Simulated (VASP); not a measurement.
# Where the states of BAs lie

BAs (space group F4̄3m, No. 216); a = 4.817 Å. Computed with PBE in VASP (12 × 12 × 12 k-points). The cell was relaxed with PBE. Zero is the top of the valence band.

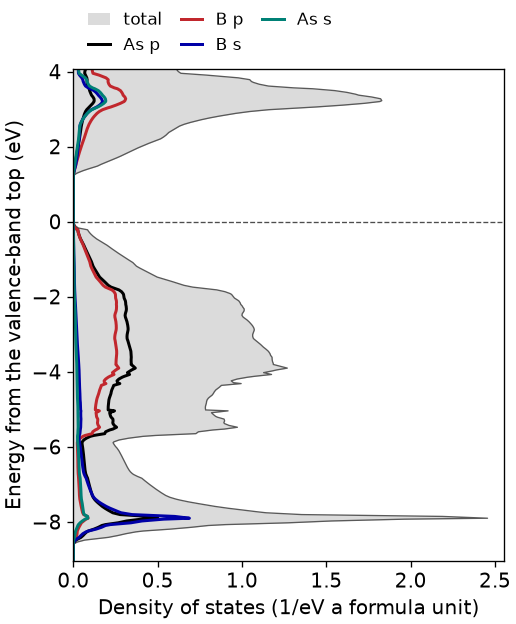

Between 0 and 1.21 eV the mesh has no states: that is the gap. From about −8.5 eV up to zero the filled states follow one another without a break and hold 6 electrons a formula unit. The run's other 2 electrons a formula unit lie deeper. Gaps from PBE tend to fall short of measured ones. The curves by orbital count only what lies inside spheres round the atoms. Spin–orbit coupling isn't included.

The run (VASP, SCF and DOS, PBE, BAs, 2 atoms, k-mesh 12×12×12, cutoff 420 eV) took 5.2 s on 2 MPI ranks of Intel Xeon Platinum 8375C at 2.90GHz (Ice Lake), shared host.
